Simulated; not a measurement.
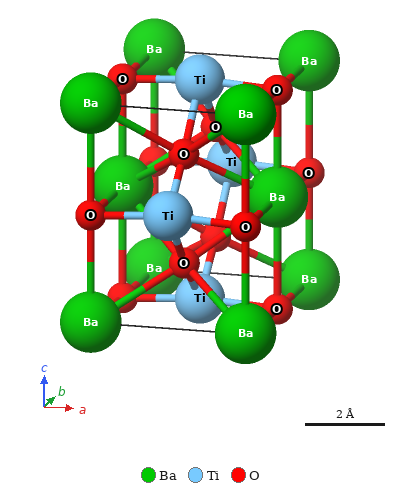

Fig. 1: The input geometry (ball-and-stick view of the cell of the calculation, seen slightly off an axis). An atom can appear more than once, as a periodic image.

**Run report: BaTiO3, single-point calculation**

The run: single-point calculation of BaTiO3 (Amm2, 10 atoms in the cell). Method and program: DFT PBE+U, scalar-relativistic, plane waves, PAW, Ueff = 4 eV on Ti d, no spin polarisation.

The structure derives from a Materials Project entry. It belongs to a series of runs on one base structure; here: band edges sought over the zone.

### Input file
```yaml
crystal:
  lattice:
    - [4.0873255866, 0.0, 0.0]
    - [0.0, 5.7056450314, 0.0]
    - [0.0, 0.0, 5.7249780413]
  atoms:
    - { symbol: Ba, position: [0.0, 0.5, 0.5033181708] }
    - { symbol: Ba, position: [0.0, 0.0, 0.0033181708] }
    - { symbol: Ti, position: [0.5, 0.5, 0.0138232568] }
    - { symbol: Ti, position: [0.5, 0.0, 0.5138232568] }
    - { symbol: O, position: [0.5, 0.746208093, 0.235826906] }
    - { symbol: O, position: [0.5, 0.253791907, 0.235826906] }
    - { symbol: O, position: [0.0, 0.5, 0.9911047602] }
    - { symbol: O, position: [0.5, 0.246208093, 0.735826906] }
    - { symbol: O, position: [0.5, 0.753791907, 0.735826906] }
    - { symbol: O, position: [0.0, 0.0, 0.4911047602] }
basis:
  ecutwfc: 420
kpoints:
  mp_grid: { grid: [6, 4, 4] }
  band_path: { path: [VBM, CBM], npoints: 2 }
hamiltonian:
  xc: pbe
  hubbard: { sites: [{ species: Ti, l: d, u_eff: 4.0 }] }
scf:
  occupations: { method: gaussian, width: 0.02 }
output:
  forces: true
  stress: true
  eigenvalues: true
checkpoint:
  read: start.run
  write: ck
  compress: false
  write_wavefunctions: false
  write_every: 100000
```

Run on 1 thread of Arm Neoverse V2, 24 GiB of memory available, shared host.

Run as:
```bash
dft run input.yaml --threads 1 --pin off --max-ram 2560MiB --backend cpu --events-out ev --progress --plain --runs-dir out
```

### The program's output
```
Ba: projections on atomic orbitals take those of the free atom [Kr 4d10] 5s2 5p6 6s2, of charge +0.00 (hamiltonian.pseudopotentials.projection_atoms); the dataset's partial waves leave at most 9.7e-6 of an orbital's norm unspanned inside its sphere
Ti: projections on atomic orbitals take those of the free atom [Ne] 3s2 3p6 3d2 4s2, of charge +0.00 (hamiltonian.pseudopotentials.projection_atoms); the dataset's partial waves leave at most 4.1e-7 of an orbital's norm unspanned inside its sphere
O: projections on atomic orbitals take those of the free atom [He] 2s2 2p4, of charge +0.00 (hamiltonian.pseudopotentials.projection_atoms); the dataset's partial waves leave at most 1.9e-8 of an orbital's norm unspanned inside its sphere
Engine: dft, aarch64-unknown-linux-gnu
Pseudopotentials: kind: paw
Pseudopotential: Ba, paw, valence charge 10, recommended cutoff 420 eV (normal), Ba.paw
Pseudopotential: Ti, paw, valence charge 12, recommended cutoff 420 eV (normal), Ti.paw
Pseudopotential: O, paw, valence charge 6, recommended cutoff 420 eV (normal), O.paw
Functional definition: PBE
  parameter kappa = 0.804
  parameter beta = 0.06672455060314922
  exchange = pbe_x(kappa = kappa, mu = beta*pi^2/3)
  correlation = pbe_c(beta = beta)
Crystal: 10 atoms, lattice volume = 133.511 Å³
Basis set: ecut = 420 eV, 2633 PW (Γ), exchange–correlation on 60×80×80 points (8 copies of the dense FFT grid, shifted against one another)
Bands: 50, of which v1, the nominal top of the filled ones, is band 40 counted from 1 (39 counted from 0)
Symmetry: 8 space group operations
Space group: Amm2 (ITA 38), of the structure as read, at distance tolerance 5.1e-5 Å
k-points: 36 of 96 (time reversal used)
Non-local potential: Ba, projectors of the file, l = 0: 3, l = 1: 2, l = 2: 2, l = 3: 2
Non-local potential: Ti, projectors of the file, l = 0: 3, l = 1: 2, l = 2: 3, l = 3: 1
Non-local potential: O, projectors of the file, l = 0: 2, l = 1: 2, l = 2: 1
PAW form: soft (Blöchl's): semilocal exchange-correlation on the pseudo side does not see the compensation charge
PAW one-centre angular grid: Ba, 194 points (default); XC on 64 Gauss nodes
PAW one-centre angular grid: Ti, 590 points (default); XC on 64 Gauss nodes
PAW one-centre angular grid: O, 110 points (default); XC on 64 Gauss nodes
Initial density: read from a saved state, or passed on in memory by an earlier SCF of this step, an earlier step, the calling program or the single point that the run made first
Initial wavefunctions: pseudopotential atomic-orbital guess
Functional: x = pbe(κ = 0.804, μ = 0.2195149727645171), c = pbe(β = 0.06672455060314922)
iter 1 solved again at ethr=8.30e-8 eV; its pass at ethr=3.10e-3 eV (dr2=6.64e-5 eV) is discarded
SCF iter   1: F=—  HF=-20312.232184 eV  |F-HF|=—  |Δ(HF+E_count)|=         —  Δρ=5.31e-7  dr2=1.92e-10  ethr=8.30e-8  ⟨swp⟩=3.0  Hψ=13036  notcnv=0
eigensolver tolerance schedule: the retry pair's looser diagonalisation over-reported the residual by 345338.14 of it (diagonalisation noise at an unbounded share of the residual, at the tolerance the schedule requests for it); recorded, not acted on — ethr = c·dr2/N_el stays at c = 1.0e-1
preconditioner: auto → Resta (q_TF=auto, 2.505 Å⁻¹)  ε∞=5.7  [insulator: Δε(μ)=2.435 eV  Ē_g=11.836 eV  σ=0.020 eV  W_gap=1.00  n_scr=38 (ndim 8)  ℏωp=25.7 eV  f_vac=0.000  D(μ)=0.00/eV (n_scr^D=0)  ε∞_Penn≈5.7]
SCF iter   2: F=-20312.232184 eV  HF=-20312.232184 eV  |F-HF|=1.96e-10  |Δ(HF+E_count)|=   5.88e-8  Δρ=4.37e-7  dr2=2.41e-10  ethr=1.00e-12  ⟨swp⟩=8.7  Hψ=7641  notcnv=0
SCF 1 converged in 2 iterations: F = -20312.232184 eV  dr2 = 2.41e-10
  greatest PAW one-centre occupation: 0.999 electrons in one spin orbital (limit 2), on the Ti atom at site 3 (counted from 0), in its partial waves of l = 0
NSCF: frozen V_eff on 64 k-points
NSCF: frozen V_eff on 64 k-points
NSCF: frozen V_eff on 64 k-points
NSCF: frozen V_eff on 64 k-points
NSCF: frozen V_eff on 64 k-points
NSCF: frozen V_eff on 8 k-points
NSCF: frozen V_eff on 14 k-points
NSCF: frozen V_eff on 14 k-points
NSCF: frozen V_eff on 14 k-points
NSCF: frozen V_eff on 14 k-points
NSCF: frozen V_eff on 3 k-points
SCF converged after 2 iterations
Free energy (F): -20312.232184 eV
Harris-Foulkes:  -20312.232184 eV  (|F-HF|=1.96e-10)
Internal energy: -20312.232184 eV  (E = F + TS)
E sigma→0 (E₀):  -20312.232184 eV
Fermi energy:    11.132489 eV
--- Per-component energies (eV) ---
  E_band       = -330.012502
  E_kinetic    = 1933.650507
  E_local      = -4301.708448  (includes V_loc(G=0)·N_el)
  E_nonlocal   = 403.992515
  E_hartree    = 1667.356070
  E_xc         = -981.792740
  E_vxc        = -1090.604064  (∫ρ·V_xc dr)
  E_hubbard    = 6.720936  (on-site DFT+U / exact-exchange correction)
  E_vhub       = 4.694510  (the Hubbard potential's part of the band-sum identity)
  E_paw        = -13486.970364  (= ΣΔE_a)
  E_vpaw       = -614.764593  (= ΣTr[D̂ρ^β])
  E_aug_tail   = 0.014838  (compensation charges beyond the density's cutoff)
  E_ewald      = -5553.495498
  E_smearing   = -0.000000  (= −TS)
  E_closure    = 0.000000  (closes the sum)
  Σ components = -20312.232184   (vs F -20312.232184, Δ=0.00e0)
--- Forces (eV/Å), atoms counted from 1 ---
  atom   1  Ba     0.00000000    -0.00000000     0.00007051
  atom   2  Ba     0.00000000    -0.00000000     0.00007051
  atom   3  Ti    -0.00000000     0.00000000    -0.00019902
  atom   4  Ti     0.00000000     0.00000000    -0.00019902
  atom   5  O     -0.00000000     0.00022939     0.00011113
  atom   6  O     -0.00000000    -0.00022939     0.00011113
  atom   7  O      0.00000000    -0.00000000    -0.00009194
  atom   8  O     -0.00000000     0.00022939     0.00011113
  atom   9  O     -0.00000000    -0.00022939     0.00011113
  atom  10  O      0.00000000    -0.00000000    -0.00009194
  max |Σ_I F_I| component: 3.62e-6 eV/Å
--- Stress (GPa, compression-positive) ---
       -3.593602       0.000000       0.000000
        0.000000      -0.001568       0.000000
        0.000000       0.000000      -0.002825
  P = ⅓ Tr σ = -1.1993 GPa (-11.993 kbar)
--- Band table (eV; the first three rows and the last of 36) ---
  k-point 0: bands = ["-47.7465", "-47.7447", "-23.9705", "-23.9617", "-23.9348", "-23.9259", "-23.8989", "-23.8957", "-14.9016", "-14.7200", "-6.9047", "-6.3126", "-6.2352", "-6.2314", "-6.1838", "-6.0301", "-0.1638", "-0.1591", "-0.1196", "-0.0676", "-0.0675", "0.2176", "5.6322", "6.1261", "6.1850", "7.4321", "7.4429", "7.5203", "7.5232", "7.5293", "8.1270", "8.6631", "8.7100", "8.8418", "9.1401", "9.1766", "9.5274", "9.5539", "9.5706", "9.8034", "12.3500", "12.4209", "12.5306", "13.6197", "13.7054", "13.7131", "13.8120", "13.9452", "14.3367", "14.9448"]
  k-point 1: bands = ["-47.7463", "-47.7451", "-23.9654", "-23.9564", "-23.9402", "-23.9311", "-23.8984", "-23.8962", "-14.8735", "-14.7450", "-6.8805", "-6.5724", "-6.2224", "-6.1892", "-6.0692", "-6.0388", "-0.1449", "-0.0795", "-0.0720", "-0.0198", "0.0625", "0.1663", "5.8862", "6.3817", "6.4190", "7.1483", "7.3609", "7.3773", "7.4719", "7.5720", "8.2315", "8.4050", "8.4233", "8.7939", "8.8687", "9.0381", "9.1307", "9.3784", "9.4188", "9.6341", "12.6123", "12.6175", "12.7947", "13.5195", "13.5561", "13.7522", "13.8076", "14.2976", "14.3794", "15.4934"]
  k-point 2: bands = ["-47.7458", "-47.7458", "-23.9530", "-23.9530", "-23.9436", "-23.9436", "-23.8973", "-23.8973", "-14.8078", "-14.8078", "-6.7878", "-6.7878", "-6.2040", "-6.2040", "-6.0316", "-6.0316", "-0.1111", "-0.1111", "0.0453", "0.0453", "0.1649", "0.1649", "6.4446", "6.4446", "6.8778", "6.8778", "7.2816", "7.2816", "7.3771", "7.3771", "7.9524", "7.9524", "8.5087", "8.5087", "8.9290", "8.9290", "9.0103", "9.0103", "9.3696", "9.3696", "13.0647", "13.0647", "13.1415", "13.1415", "13.2955", "13.2955", "14.1164", "14.1164", "15.5768", "15.5768"]
  k-point 35: bands = ["-47.7449", "-47.7449", "-23.9669", "-23.9669", "-23.9291", "-23.9291", "-23.9270", "-23.9270", "-14.7251", "-14.7251", "-6.5258", "-6.5258", "-6.2403", "-6.2403", "-6.0916", "-6.0916", "-0.1338", "-0.1338", "-0.1107", "-0.1107", "0.2500", "0.2500", "5.6600", "5.6600", "6.2695", "6.2695", "6.3361", "6.3361", "7.4213", "7.4213", "7.6452", "7.6452", "8.0698", "8.0698", "8.9408", "8.9408", "8.9614", "8.9614", "9.8525", "9.8525", "13.5924", "13.5924", "13.7121", "13.7121", "13.9258", "13.9258", "14.3736", "14.3736", "17.0132", "17.0132"]
Occupation matrices written to [file]
```

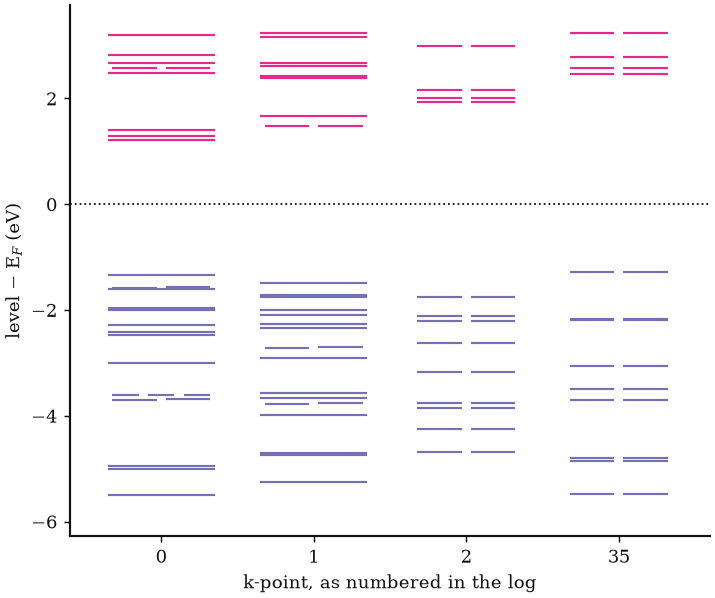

Fig. 2: Kohn–Sham levels near the Fermi level (dotted) at the few k-points that the log prints; levels within 0.02 eV of each other stand side by side. Among these points the highest filled and lowest empty levels are 2.50 eV apart; the gap on the full mesh, 2.43 eV, has an edge at a point that isn't printed.

### Results in brief

```tsv
quantity	value
outcome	converged
space group (tolerance 0.01 Å)	Amm2 (38)
electrons treated	80
free energy	−20312.2322 eV
Fermi energy	11.132 eV
gap on the k-point mesh	2.43 eV
gap on the band path	2.43 eV
pressure	−1.20 GPa
largest force (length of the vector)	under 0.001 eV/Å
wall time	2.7 min
peak memory	0.7 GiB
```
